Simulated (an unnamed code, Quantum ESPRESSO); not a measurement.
# InAs (Fm-3m): zone-centre phonons, part 2 of 2

Which modes does InAs (Fm-3m) have at the zone centre?

Quantum ESPRESSO 7.5; DFT LDA, scalar-relativistic, plane waves, PseudoDojo stringent norm-conserving pseudopotentials.

So far. Step 5 (Zone-centre response): The acoustic modes at Γ come out as far as 5.5 cm⁻¹ from zero, where they should vanish, a small numerical error. The relaxed cell has a = 5.602 Å (conventional setting).

## Step 6: Modes with the sum rule

A rigid shift of the crystal must cost nothing, but grids and finite bases break this; the acoustic sum rule is imposed before the matrix is diagonalised again.

File dynmat.in:

```
&input
   fildyn = 'g.dyn'
   asr = 'simple'
   fileig = 'dynmat.eig'
/
```

Command:

```
$ dynmat.x -in dynmat.in > dynmat.out
```

What it wrote:

```text
[banner, memory and clock lines left out]
Program DYNMAT v.7.5

     Reading Dynamical Matrix from file g.dyn
     ...Force constants read
     ...epsilon and Z* not read (not found on file)
     A direction for q was not specified:TO-LO splitting will be absent

     Polarizability (A^3 units)
     multiply by 1.000000 for Clausius-Mossotti correction
         0.000000    0.000000    0.000000
         0.000000    0.000000    0.000000
         0.000000    0.000000    0.000000

     IR activities are in (D/A)^2/amu units

# mode   [cm-1]    [THz]      IR
    1      0.00    0.0000    0.0000
    2      0.00    0.0000    0.0000
    3      0.00    0.0000    0.0000
    4    126.83    3.8023    0.0000
    5    126.83    3.8023    0.0000
    6    126.83    3.8023    0.0000
```

Numbers from this step:

| Item | Value |
| --- | --- |
| highest optical zone-centre mode (no LO-TO term) | 126.8 cm⁻¹ |
| lowest optical zone-centre mode | 126.8 cm⁻¹ |

Unit eigenvectors of the mass-weighted matrix after the sum rule; no LO-TO term. The modes at Γ (shares of kinetic energy by element, %):

| mode | frequency (cm⁻¹) | symmetry | In % | As % |
| --- | --- | --- | --- | --- |
| 1 | 0.0 | acoustic | 61 | 39 |
| 2 | 0.0 | acoustic | 61 | 39 |
| 3 | 0.0 | acoustic | 61 | 39 |
| 4 | 126.8 | T1u | 39 | 61 |
| 5 | 126.8 | T1u | 39 | 61 |
| 6 | 126.8 | T1u | 39 | 61 |

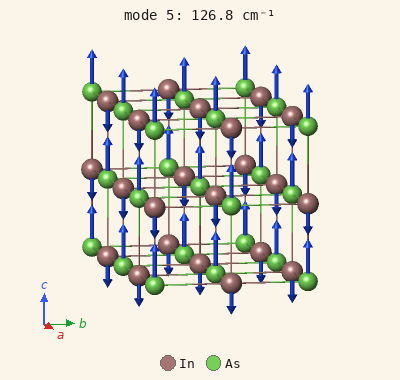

Displacement patterns of mode 5 at Γ; arrows are exaggerated. 2×1×1 conventional cells are drawn. Some periodic images of atoms are drawn too.

The rule moves no optical mode by more than 0.2 cm⁻¹.

## Step 7: Sum rules set otherwise: a sum rule for molecules or wires on a crystal

This rule also removes rotations, which suits wires and not a crystal; it is tried to see the harm.

File dynmat.in:

```
&input
   fildyn = 'g.dyn'
   asr = 'one-dim'
   fileig = 'dynmat.eig'
/
```

Command:

```
$ dynmat.x -in dynmat.in > dynmat.out
```

What it wrote:

```text
[banner, memory and clock lines left out]
Program DYNMAT v.7.5

     Reading Dynamical Matrix from file g.dyn
     ...Force constants read
     ...epsilon and Z* not read (not found on file)
asr rotation axis in 1D system=    3
     Acoustic Sum Rule: || Z*(ASR) - Z*(orig)|| =    0.000000E+00
     Acoustic Sum Rule: ||dyn(ASR) - dyn(orig)||=    1.106160E-01
     A direction for q was not specified:TO-LO splitting will be absent

     Polarizability (A^3 units)
     multiply by 1.000000 for Clausius-Mossotti correction
         0.000000    0.000000    0.000000
         0.000000    0.000000    0.000000
         0.000000    0.000000    0.000000

     IR activities are in (D/A)^2/amu units

# mode   [cm-1]    [THz]      IR
    1     -0.00   -0.0000    0.0000
    2     -0.00   -0.0000    0.0000
    3      0.00    0.0000    0.0000
    4      0.00    0.0000    0.0000
    5    126.96    3.8060    0.0000
    6    126.96    3.8060    0.0000
```

The program raised no error, yet the settings are not those of a careful run.

The fault: a sum rule for molecules or wires on a crystal; 1 optical mode is projected out to zero frequency, as if it were a rotation.

For a crystal the rule has to be 'simple' or 'crystal'.

Zone-centre frequencies as printed; negative means imaginary. Modes:

| mode | frequency (cm⁻¹) |
| --- | --- |
| 1 | 0 |
| 2 | 0 |
| 3 | 0 |
| 4 | 0 |
| 5 | 127 |
| 6 | 127 |

## Step 8: Sum rules set otherwise (asr no)

Without the rule the raw error of the acoustic modes shows.

File dynmat.in:

```
&input
   fildyn = 'g.dyn'
   asr = 'no'
   fileig = 'dynmat.eig'
/
```

Command:

```
$ dynmat.x -in dynmat.in > dynmat.out
```

What it wrote:

```text
[banner, memory and clock lines left out]
Program DYNMAT v.7.5

     Reading Dynamical Matrix from file g.dyn
     ...Force constants read
     ...epsilon and Z* not read (not found on file)
     A direction for q was not specified:TO-LO splitting will be absent

     Polarizability (A^3 units)
     multiply by 1.000000 for Clausius-Mossotti correction
         0.000000    0.000000    0.000000
         0.000000    0.000000    0.000000
         0.000000    0.000000    0.000000

     IR activities are in (D/A)^2/amu units

# mode   [cm-1]    [THz]      IR
    1      5.51    0.1652    0.0000
    2      5.51    0.1652    0.0000
    3      5.51    0.1652    0.0000
    4    127.01    3.8077    0.0000
    5    127.01    3.8077    0.0000
    6    127.01    3.8077    0.0000
```

This step gave:

* highest optical zone-centre mode (no LO-TO term): 127.0 cm⁻¹
* lowest optical zone-centre mode: 127.0 cm⁻¹

Zone-centre frequencies as printed; negative means imaginary. Modes:

| mode | frequency (cm⁻¹) |
| --- | --- |
| 1 | 5.51 |
| 2 | 5.51 |
| 3 | 5.51 |
| 4 | 127 |
| 5 | 127 |
| 6 | 127 |

Against the first rule no mode moves by more than 5.6 cm⁻¹.

## Step 9: Cross-check with the unnamed code

The same cell goes through another code, with its own cutoff. The potentials differ. Its k mesh is centred on Γ.

This step: DFT LDA, scalar-relativistic, plane waves, norm-conserving pseudopotentials of its library (PseudoDojo's, some remade) (unnamed code).

File input.yaml:

```yaml
crystal:
  lattice:
    - [-2.8007995642, 0.0, 2.8007995642]
    - [0.0, 2.8007995642, 2.8007995642]
    - [-2.8007995642, 2.8007995642, 0.0]
  atoms:
    - { symbol: In, position: [0.5, 0.5, 0.5] }
    - { symbol: As, position: [0.0, 0.0, 0.0] }
kpoints:
  mp_grid: { grid: [12, 12, 12] }
hamiltonian:
  xc: lda
  pseudopotentials: { kind: nc, accuracy: standard }
scf:
  occupations: { method: cold, width: 0.27211 }
output:
  eigenvalues: true
phonons:
  method: dfpt
```

Command:

```
$ dft run input.yaml --threads 4 --pin off --max-ram 8192MiB --backend cpu --events-out ev --progress --plain --runs-dir out
```

What it wrote:

```text
Engine: dft, aarch64-unknown-linux-gnu
Pseudopotentials: kind: nc
Pseudopotential: In, nc, valence charge 13, recommended cutoff 952.398519 eV (normal), In.nc.paw (PseudoDojo's, or run here from an input of PseudoDojo's; its table is named by hamiltonian.pseudopotentials.accuracy)
Pseudopotential: As, nc, valence charge 15, recommended cutoff 1088.45545 eV (normal), As.nc.paw (PseudoDojo's, or run here from an input of PseudoDojo's; its table is named by hamiltonian.pseudopotentials.accuracy)
Functional definition: SPW92
  exchange = slater_x
  correlation = pw_c
Crystal: 2 atoms, lattice volume = 43.942 Å³
Basis set: ecut = 1088.45545 eV, 3647 PW (Γ), exchange–correlation on 90×90×90 points (8 copies of the dense FFT grid, shifted against one another)
Bands: 18, of which v1, the nominal top of the filled ones, is band 14 counted from 1 (13 counted from 0)
Symmetry: 48 space group operations
k-points: 163 of 1728 (irreducible under 8 space group operations, time reversal used)
Non-local potential: In, projectors of the file, l = 0: 2, l = 1: 2, l = 2: 2
Non-local potential: As, projectors of the file, l = 0: 2, l = 1: 2, l = 2: 2
Initial density: superposition of atomic densities (chi_scale 0.1, normalization cell, long waves kept (reshape's long-wave potential 0.00 eV rms))
Initial wavefunctions: pseudopotential atomic-orbital guess
Functional: x = slater, c = lda
SCF iter   1: F=—  HF=-4686.632542 eV  |F-HF|=—  |Δ(HF+E_count)|=         —  Δρ=2.52e-2  dr2=1.69e-1  ethr=3.10e-3  ⟨swp⟩=5.0  Hψ=13880  notcnv=0
preconditioner: auto → Kerker (q_TF=auto, 2.531 Å⁻¹)  [metal: Δε(μ)=0.034 eV  Ē_g=14.933 eV  σ=0.272 eV  W_gap=0.09  n_scr=14 (ndim 8)  ℏωp=23.8 eV  f_vac=0.000  D(μ)=1.35/eV (n_scr^D=14)]
SCF iter   2: F=—  HF=-4686.586486 eV  |F-HF|=—  |Δ(HF+E_count)|=   4.61e-2  S|Δr|=    0.00e0  Δρ=1.41e-2  dr2=5.71e-2  ethr=6.05e-4  ⟨swp⟩=1.2  Hψ=4642  notcnv=0
SCF iter   3: F=—  HF=-4686.569144 eV  |F-HF|=—  |Δ(HF+E_count)|=   1.73e-2  S|Δr|=    0.00e0  Δρ=2.70e-3  dr2=1.90e-3  ethr=2.04e-4  ⟨swp⟩=2.2  Hψ=4853  notcnv=0
SCF iter   4: F=—  HF=-4686.568907 eV  |F-HF|=—  |Δ(HF+E_count)|=   2.37e-4  S|Δr|=    0.00e0  Δρ=8.54e-4  dr2=1.33e-4  ethr=6.77e-6  ⟨swp⟩=2.0  Hψ=5250  notcnv=0
SCF iter   5: F=—  HF=-4686.568869 eV  |F-HF|=—  |Δ(HF+E_count)|=   3.77e-5  S|Δr|=    0.00e0  Δρ=1.43e-4  dr2=7.03e-6  ethr=4.75e-7  ⟨swp⟩=2.2  Hψ=5261  notcnv=0
SCF iter   6: F=—  HF=-4686.568882 eV  |F-HF|=—  |Δ(HF+E_count)|=   1.29e-5  S|Δr|=    0.00e0  Δρ=3.81e-5  dr2=6.15e-7  ethr=2.51e-8  ⟨swp⟩=3.0  Hψ=5919  notcnv=0
SCF iter   7: F=—  HF=-4686.568983 eV  |F-HF|=—  |Δ(HF+E_count)|=   1.00e-4  S|Δr|=    0.00e0  Δρ=7.78e-6  dr2=3.29e-8  ethr=2.20e-9  ⟨swp⟩=2.5  Hψ=4699  notcnv=0
SCF iter   8: F=—  HF=-4686.568983 eV  |F-HF|=—  |Δ(HF+E_count)|=  7.09e-10  S|Δr|=    0.00e0  Δρ=1.64e-6  dr2=8.73e-10  ethr=1.18e-10  ⟨swp⟩=3.0  Hψ=5788  notcnv=0
SCF iter   9: F=—  HF=-4686.568983 eV  |F-HF|=—  |Δ(HF+E_count)|=  2.39e-10  S|Δr|=    0.00e0  Δρ=2.70e-7  dr2=1.94e-11  ethr=3.12e-12  ⟨swp⟩=2.9  Hψ=5785  notcnv=0
SCF iter  10: F=-4686.568983 eV  HF=-4686.568983 eV  |F-HF|=1.82e-12  |Δ(HF+E_count)|=  1.46e-11  S|Δr|=    0.00e0  Δρ=2.98e-8  dr2=1.66e-13  ethr=1.00e-12  ⟨swp⟩=11.2  Hψ=19808  notcnv=0
SCF 1 converged in 10 iterations: F = -4686.568983 eV  dr2 = 1.66e-13
DFPT response loops at Γ: preconditioner auto → Kerker (q_TF=auto, 2.531 Å⁻¹) (partly filled bands, converged f_vac=0.000); β = 1.00, the filter's whole step (`scf.mixing.beta` (0.50) is not read by the response loops under this deck's `scf.mixing.preconditioner`; to damp them name `kerker` or `kerker_dos`, under which they read `scf.mixing.beta`, and type it under 1.00, their step now; both keys bind the ground state too); Broyden in place of MSR1
SCF converged after 10 iterations
Stability not checked: this state was not tested for a lower state beside it, because cold or Methfessel-Paxton smearing, or corrected tetrahedra, fill the levels in a way that the test cannot read (fill_not_monotonic; see scf.lower_state_search)
Free energy (F): -4686.568983 eV
Harris-Foulkes:  -4686.568983 eV  (|F-HF|=1.82e-12)
Internal energy: -4686.566018 eV  (E = F + TS)
E sigma→0 (E₀):  -4686.567994 eV
Entropy (-TS):   -0.002964 eV (-1.482 meV/atom)
Fermi energy:    11.003201 eV
--- Per-component energies (eV) ---
  E_band       = -227.621920
  E_kinetic    = 3205.796038
  E_local      = -3231.267270  (includes V_loc(G=0)·N_el)
  E_nonlocal   = -1786.299099
  E_hartree    = 1167.002617
  E_xc         = -1173.704611
  E_vxc        = -749.856809  (∫ρ·V_xc dr)
  E_ewald      = -2868.093692
  E_smearing   = -0.002964  (= −TS)
  E_closure    = -0.000000  (closes the sum)
  Σ components = -4686.568983   (vs F -4686.568983, Δ=0.00e0)
--- Band table (eV; the first three rows and the last of 163) ---
  k-point 0: bands = [... 10 lower, -1.6740, 10.7266, 10.7975, 10.7975, 10.7975, 18.3902, 18.3902, 18.3902]
  k-point 1: bands = [... 10 lower, -1.5908, 9.3702, 10.8122, 10.8122, 12.0158, 17.6001, 18.0055, 18.0055]
  k-point 2: bands = [... 10 lower, -1.3452, 7.9472, 10.8610, 10.8610, 12.9556, 16.8084, 16.9634, 16.9634]
  k-point 162: bands = [... 10 lower, 1.3520, 5.8542, 8.0153, 8.5558, 8.5558, 14.8452, 20.7549, 20.7549]
--- Phonons (Γ-DFPT): 2 representative perturbations + reference, on 163 of 1728 k-points (Σ response iterations 6) ---
  k mesh reduced under 8 symmetry operations, with k and −k counted as one. Each operation leaves every solved perturbation unchanged. A smaller set is not used because it would not reduce the number of displacements times k-points to solve
  ASR residual: 7.445e-5 → 0.000e0 eV/Å²; symmetrization residual: 2.471e-5 eV/Å²
  ASR residual per site (eV/Å²): 7.44e-5 2.96e-5
  Γ frequencies (cm⁻¹): 0.00 0.00 0.00 126.12 126.12 126.12
  non-analytic LO–TO correction: not included (Born effective charges unavailable; polar crystals: no LO–TO splitting at Γ)
```

Elapsed: 27 s, on 4 threads; peak memory 1.5 GiB; 1.7 min of CPU time.

Numbers from this step:

```
sum-rule residual before enforcement             : 7.44e-5 eV/Å²
highest optical zone-centre mode (no LO-TO term) : 126.1 cm⁻¹
lowest optical zone-centre mode                  : 126.1 cm⁻¹
```

## Step 10: Side by side: QE PseudoDojo stringent and the unnamed code, library NC

Worked out from the results:

```
root-mean-square difference : 0.71 cm⁻¹
largest difference          : 0.71 cm⁻¹
```

Frequencies side by side, by row:

| q (reciprocal lattice) | mode | QE PseudoDojo stringent (cm⁻¹) | unnamed code, library NC (cm⁻¹) |
| --- | --- | --- | --- |
| 0 0 0 | 1 | 0 | 0 |
| 0 0 0 | 2 | 0 | 0 |
| 0 0 0 | 3 | 0 | 0 |
| 0 0 0 | 4 | 126.8 | 126.1 |
| 0 0 0 | 5 | 126.8 | 126.1 |
| 0 0 0 | 6 | 126.8 | 126.1 |

At the zone centre the largest difference (acoustic modes at Γ apart) is 0.6 % of the highest mode.

## Step 11: Summary of results

| Item | Value |
| --- | --- |
| space group after relaxation | Fm-3m |
| volume per atom | 22.0 Å³ |
| highest optical zone-centre mode (no LO-TO term) | 126.8 cm⁻¹ |
| imaginary optical modes at the zone centre (no q mesh in this session) | none |
| largest difference from the unnamed code, library NC | 0.71 cm⁻¹ |

In words: At the LDA level the optical modes of InAs (Fm-3m) at the zone centre lie at 127 cm⁻¹. QE PseudoDojo stringent and the unnamed code, library NC agree to 0.71 cm⁻¹ (0.6 % of the highest mode compared) on all solved modes but the acoustic ones at Γ, without the LO-TO term. These are harmonic frequencies at zero temperature: anharmonic shifts and linewidths and thermal expansion are left out. In a metal the frequencies hang on the k mesh and the smearing, most of all near Kohn anomalies. The structure comes from a database and need not be the phase that is stable at ambient conditions.

[Host names and launcher messages were left out of these logs when they were recorded.]

[Logs are printed without paths, hosts, clocks, repeated set-up lines and the standing remarks that a program may print on its own settings, such as how far it seeks lower states.]

[Hosts, paths, dates, database ids (printed as entryN), source tags and the programs' standing remarks are cut or masked in the printed files.]
